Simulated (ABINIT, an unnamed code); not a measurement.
# Quasiparticle gap of PbI2 (P-3m1) in ABINIT, part 3 of 3

Wanted: ground state, empty states, screening and self-energy for PbI2 (P-3m1).

ABINIT 10.8.3; PBE and many-body steps on it, plane waves. Known limits of the many-body steps: not at the basis limit; no spin-orbit coupling; coarse k mesh.

So far. Step 3 (Bands along the symmetry lines): The gap is 2.233 eV, as in the run before at this level. Step 4 (Empty states on the mesh, 3×3×2 mesh, 261 bands): On this mesh the gap is 2.233 eV.

## 5. Screening, 3×3×2 mesh, 239 bands, screening to 176.9 eV

The RPA dielectric matrix is built and inverted for each q.

This step: RPA screening on PBE, plane waves, norm-conserving pseudopotentials.

The input, run.abi:

```
acell 3*1.0 Angstrom
rprim 
  4.554999999978 0.000000000005 0.000000000000
  -2.277499999993 3.944745714217 0.000000000000
  0.000000000000 0.000000000000 6.977000000000
ntypat 2
znucl 82 53
natom 3
typat 1 2 2
xred 
  0.000000000000 0.000000000000 0.000000000000
  0.333333333333 0.666666666667 0.265000000000
  0.666666666667 0.333333333333 0.735000000000
pp_dirpath "pseudos"
pseudos "Pb.upf, I.upf"
ecut 34
ngkpt 3 3 2
nshiftk 1
shiftk 0 0 0
kptopt 1
chksymbreak 0
istwfk *1
occopt 1
irdwfk 1
optdriver 3
nband 239
ecuteps 6.5
inclvkb 2
awtr 1
symchi 1
indata_prefix "in"
outdata_prefix "out"
tmpdata_prefix "tmp"
```

Command:

```console
OMP_NUM_THREADS=1 mpirun -n 4 abinit run.abi > log
```

Numbers of over 12 decimals in the logs are rounded to 6 here.

Log:

```text
.Version 10.8.3 of ABINIT. v10.8.2 released Aug 2026.

 Symmetries : space group P-3 m 1 (#164); Bravais hP (primitive hexag.)
[... echo of the input left out ...]
== DATASET  1 ==================================================================
-   mpi_nproc: 4, omp_nthreads: 1 (-1 if OMP is not activated)

--- !DatasetInfo
iteration_state: {dtset: 1, }
dimensions: {natom: 3, nkpt: 6, mband: 239, nsppol: 1, nspinor: 1, nspden: 1, mpw: 8051, }
cutoff_energies: {ecut:  34.0, pawecutdg:  -1.0, }
electrons: {nelect:   7.20000000E+01, charge:   0.00000000E+00, occopt:   1.00000000E+00, tsmear:   1.00000000E-02, }

 SCREENING: Calculation of the susceptibility and dielectric matrices

 Based on a program developped by R.W. Godby, V. Olevano, G. Onida, and L. Reining.
 Incorporated in ABINIT by V. Olevano, G.-M. Rignanese, and M. Torrent.
.Using double precision arithmetic ; gwpc =  8

[... cell and pseudopotentials left out ...]
--------------------------------------------------------------------------------

 ==== K-mesh for the wavefunctions ====
 Number of points in the irreducible wedge :     6
[... list of points left out ...]
 Together with 12 symmetry operations and time-reversal symmetry
 yields    18 points in the full Brillouin Zone.

 ==== Q-mesh for the screening function ====
 Number of points in the irreducible wedge :     6
[... list of points left out ...]
 Together with 12 symmetry operations and time-reversal symmetry
 yields    18 points in the full Brillouin Zone.

 setmesh: FFT mesh size selected  =    30x   30x   50
          total number of points  =        45000

 vcoul_init : cutoff-mode = AUXILIARY_FUNCTION
 q-points for optical limit:   1
     1)      0.000010    0.000020    0.000030

- screening: taking advantage of time-reversal symmetry
- Maximum band index for partially occupied states nbvw = 36
- Remaining bands to be divided among processors   nbcw = 203
- Number of bands treated by each node ~50

 Number of electrons calculated from density =   72.0000; Expected =   72.0000
 average of density, n =  0.085106
 r_s =    1.4103
 omega_plasma =   28.1407 [eV]

 calculating chi0 at frequencies [eV] :
  1    0.000000E+00    0.000000E+00
  2    0.000000E+00    2.814074E+01

--------------------------------------------------------------------------------
  q-point number  1        q = ( 0.000000, 0.000000, 0.000000) [r.l.u.]
--------------------------------------------------------------------------------
[... chi0 elements left out ...]
 For q-point:  0.000010 0.000020 0.000030
  dielectric constant =   6.0816
  dielectric constant without local fields =   7.5518

  Average fulfillment of the sum rule on Im[epsilon] for q-point    1 :     69.25  [%]
[... wings left out ...]
  q-point number  2        q = ( 0.333333, 0.000000, 0.000000) [r.l.u.]
--------------------------------------------------------------------------------
[... chi0 elements left out ...]
  Average fulfillment of the sum rule on Im[epsilon] for q-point    2 :     73.49  [%]

 [... 4 further q-points ...]
```

Numbers from this step:

| Quantity | Value |
| --- | --- |
| ε∞ with local fields, on this mesh, along the program's q direction | 6.082 |
| the same without local fields | 7.552 |
| plasma frequency | 28.14 eV |
| plane waves in the screening matrix | 651 |

Local fields lower ε∞ by 19 %. On a Γ-centred mesh this coarse the value itself is usually too large, while a short band sum pulls it down.

## 6. Self-energy, 3×3×2 mesh, 239 bands, screening to 176.9 eV

The self-energy is evaluated for the states that the input lists, and the levels follow from it, in one-shot runs by the linearised quasiparticle equation.

This step: G0W0 on PBE, plane waves, norm-conserving pseudopotentials.

run.abi: that of step 5 with these lines changed.

```diff
@@ -24,8 +24,17 @@
 irdwfk 1
-optdriver 3
+optdriver 4
 nband 239
+gwcalctyp 0
+ecutsigx 34
+symsigma 1
+nkptgw 2
+kptgw 
+  0.0000000000 0.0000000000 0.5000000000
+  0.0000000000 0.0000000000 0.0000000000
+bdgw 
+  34 39
+  34 39
 ecuteps 6.5
-inclvkb 2
-awtr 1
-symchi 1
+irdscr 1
+ppmodel 1
 indata_prefix "in"
```

Log:

```text
.Version 10.8.3 of ABINIT. v10.8.2 released Aug 2026.

 Symmetries : space group P-3 m 1 (#164); Bravais hP (primitive hexag.)
[... echo of the input left out ...]
== DATASET  1 ==================================================================
-   mpi_nproc: 4, omp_nthreads: 1 (-1 if OMP is not activated)

--- !DatasetInfo
iteration_state: {dtset: 1, }
dimensions: {natom: 3, nkpt: 6, mband: 239, nsppol: 1, nspinor: 1, nspden: 1, mpw: 8051, }
cutoff_energies: {ecut:  34.0, pawecutdg:  -1.0, }
electrons: {nelect:   7.20000000E+01, charge:   0.00000000E+00, occopt:   1.00000000E+00, tsmear:   1.00000000E-02, }

 SIGMA: Calculation of the GW corrections

 Based on a program developped by R.W. Godby, V. Olevano, G. Onida, and L. Reining.
 Incorporated in ABINIT by V. Olevano, G.-M. Rignanese, and M. Torrent.
.Using double precision arithmetic ; gwpc =  8

[... cell and pseudopotentials left out ...]
--------------------------------------------------------------------------------

 ==== K-mesh for the wavefunctions ====
 Number of points in the irreducible wedge :     6
[... list of points left out ...]
 Together with 12 symmetry operations and time-reversal symmetry
 yields    18 points in the full Brillouin Zone.

 ==== Q-mesh for screening function ====
 Number of points in the irreducible wedge :     6
[... list of points left out ...]
 Together with 12 symmetry operations and time-reversal symmetry
 yields    18 points in the full Brillouin Zone.

 vcoul_init : cutoff-mode = AUXILIARY_FUNCTION
 q-points for optical limit:   1
     1)      0.000010    0.000020    0.000030
 setmesh: FFT mesh size selected  =    40x   40x   72
          total number of points  =       115200

 Number of electrons calculated from density =   72.0000; Expected =   72.0000
 average of density, n =  0.085106
 r_s =    1.4103
 omega_plasma =   28.1407 [eV]

 === KS Band Gaps ===
  >>>> For spin  1
   Minimum direct gap =   2.2328 [eV], located at k-point      :   0.0000  0.0000  0.5000
   Fundamental gap    =   2.2328 [eV], Top of valence bands at :   0.0000  0.0000  0.5000
                                       Bottom of conduction at :   0.0000  0.0000  0.5000
 SIGMA fundamental parameters:
 PLASMON POLE MODEL  1
 number of plane-waves for SigmaX                 8051
 number of plane-waves for SigmaC and W            651
 number of plane-waves for wavefunctions          8051
 number of bands                                   239
 number of independent spin polarizations            1
 number of spinorial components                      1
 number of k-points in IBZ                           6
 number of q-points in IBZ                           6
 number of symmetry operations                      12
 number of k-points in BZ                           18
 number of q-points in BZ                           18
 number of frequencies for dSigma/dE                 9
 frequency step for dSigma/dE [eV]                0.25
 number of omega for Sigma on real axis              0
 max omega for Sigma on real axis  [eV]           0.00
 zcut for avoiding poles [eV]                     0.10

 EPSILON^-1 parameters (SCR file):
 dimension of the eps^-1 matrix on file            651
 dimension of the eps^-1 matrix used               651
 number of plane-waves for wavefunctions          8051
 number of bands                                   239
 number of q-points in IBZ                           6
 number of frequencies                               2
 number of real frequencies                          1
 number of imag frequencies                          1

 matrix elements of self-energy operator (all in [eV])

 Perturbative Calculation

--- !SelfEnergy_ee
iteration_state: {dtset: 1, }
kpoint     : [   0.000,    0.000,    0.500, ]
spin       : 1
KS_gap     :    2.233
QP_gap     :    3.073
Delta_QP_KS:    0.840
data: !SigmaeeData |
     Band     E0 <VxcDFT>   SigX SigC(E0)      Z dSigC/dE  Sig(E)    E-E0       E
       34   3.210 -13.620 -16.287   1.771   0.797  -0.254 -14.335  -0.714   2.496
       35   3.210 -13.620 -16.287   1.771   0.797  -0.254 -14.335  -0.714   2.496
       36   3.967 -13.940 -15.801   1.191   0.804  -0.244 -14.478  -0.538   3.429
       37   6.200  -9.975  -6.274  -3.334   0.824  -0.213  -9.673   0.302   6.503
       38   7.162 -10.947  -7.105  -3.316   0.818  -0.222 -10.517   0.430   7.592
       39   7.162 -10.947  -7.105  -3.316   0.818  -0.222 -10.517   0.430   7.592

--- !SelfEnergy_ee
iteration_state: {dtset: 1, }
kpoint     : [   0.000,    0.000,    0.000, ]
spin       : 1
KS_gap     :    3.191
QP_gap     :    4.170
Delta_QP_KS:    0.979
data: !SigmaeeData |
     Band     E0 <VxcDFT>   SigX SigC(E0)      Z dSigC/dE  Sig(E)    E-E0       E
       34   3.034 -13.447 -16.195   1.820   0.796  -0.256 -14.186  -0.739   2.295
       35   3.034 -13.447 -16.195   1.820   0.796  -0.256 -14.186  -0.739   2.295
       36   3.254 -13.538 -16.049   1.689   0.797  -0.255 -14.193  -0.655   2.600
       37   6.446 -10.164  -6.464  -3.306   0.822  -0.217  -9.840   0.324   6.770
       38   7.345 -11.219  -7.298  -3.360   0.817  -0.225 -10.761   0.457   7.803
       39   7.345 -11.219  -7.298  -3.360   0.817  -0.225 -10.761   0.457   7.803

== END DATASET(S) ==============================================================
================================================================================

 -outvars: echo values of variables after computation  --------
           etotal      0.0000000000E+00
            nband         239
             nkpt           6
          spgroup         164
 [... the other variables as echoed above ...]

 Calculation completed.
```

This step gave:

```yaml
g0w0_gap_on_the_points_computed: 3.074 eV
starting_gap_on_the_mesh: 2.233 eV
k_of_the_valence_top: 0, 0, 0.5
k_of_the_conduction_bottom: 0, 0, 0.5
z_at_the_valence_top: 0.804
z_at_the_conduction_bottom: 0.824
least_direct_g0w0_gap_on_the_computed_points: 3.074 eV
```

The gap on the mesh goes from 2.23 eV to 3.07 eV, a correction of +0.84 eV.

Limits: finite bands, cutoff and mesh; no spin-orbit coupling; coarse k mesh. v1 is the top filled band, c1 the lowest empty one. The levels before and after the correction (eV, zero at the valence-band top of each column):

|  | conduction bottom | valence top |
| --- | --- | --- |
| Kohn-Sham | 2.23 | 0.00 |
| G0W0 | 3.07 | 0.00 |

|  | level | energy (eV) |
| --- | --- | --- |
| Kohn-Sham | (0 0 0.5) v3-v2 | -0.757 |
| Kohn-Sham | (0 0 0.5) v1 | 0.000 |
| Kohn-Sham | (0 0 0.5) c1 | 2.233 |
| Kohn-Sham | (0 0 0.5) c2-c3 | 3.194 |
| G0W0 | (0 0 0.5) v3-v2 | -0.933 |
| G0W0 | (0 0 0.5) v1 | 0.000 |
| G0W0 | (0 0 0.5) c1 | 3.074 |
| G0W0 | (0 0 0.5) c2-c3 | 4.163 |

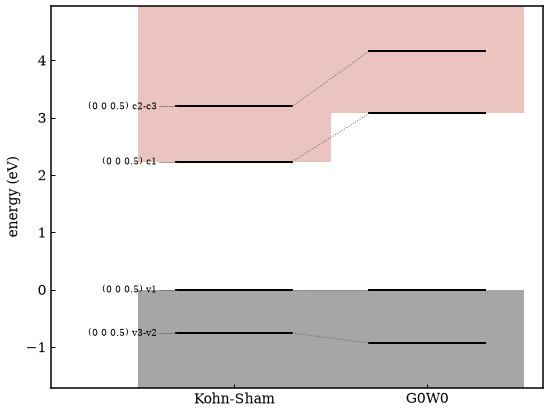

Levels before and after the correction. Shaded: valence and conduction bands.

## 8. Outcome

```
PBE gap              : 2.23 eV, direct
G0W0 gap on the mesh : 3.07 eV
GW settings          : 3×3×2 mesh, 239 bands, screening to 176.9 eV, Godby-Needs plasmon pole
known limits         : not at the basis limit; no spin-orbit coupling; coarse k mesh
```

What this shows: G0W0 moves the gap on the mesh from 2.23 eV to 3.07 eV (+0.84 eV), with Z of 0.80 and 0.82 at the edges. Local fields lower the RPA ε∞ on this mesh from 7.55 to 6.08; a Γ-centred mesh this coarse tends to raise both, most where the direct gap is narrow, while a short band sum lowers them. Only 2 of the mesh's irreducible points were corrected, so a valley elsewhere could overtake. The dearest step here is «empty states on the mesh». Bands and cutoff are finite, so the gap is not at the basis limit. The miss can reach some tenths of an eV and take either sign; the mesh is an error of its own. In the G0W0 run levels were corrected at 2 k points alone, so a gap called «on the mesh» is the least over those, and an edge elsewhere would be missed. The 3×3×2 mesh is coarse for this cell, which bears on the long-range parts of exchange and screening. Where an edge is built on 6p states of lead, bismuth or thallium, scalar-relativistic gaps usually stand too wide, by a few tenths to over one eV. The many-body steps are scalar-relativistic: spin-orbit coupling is not in them.

[Paths, hosts, dates, memory and timing lines, banners, echoed tables and standing remarks are left out of the program output.]

[Logs are printed without paths, hosts, clocks, repeated set-up lines and the standing remarks that a program may print on its own settings, such as how far it seeks lower states.]

[Runs of the session that timed out or met a known fault of the program may be left out.]

[Hosts, paths, dates, database ids (printed as entryN), source tags and the programs' standing remarks are cut or masked in the printed files.]

[G0W0 gaps are taken among the corrected bands and points alone; a level outside them can change the order at an edge.]

[Where the unnamed code stands beside ABINIT at settings called matched, ABINIT's density can come from a denser mesh and the files from another edition; pairs whose starting gaps differed by over 0.03 eV were left out, so agreement reads better than it is.]
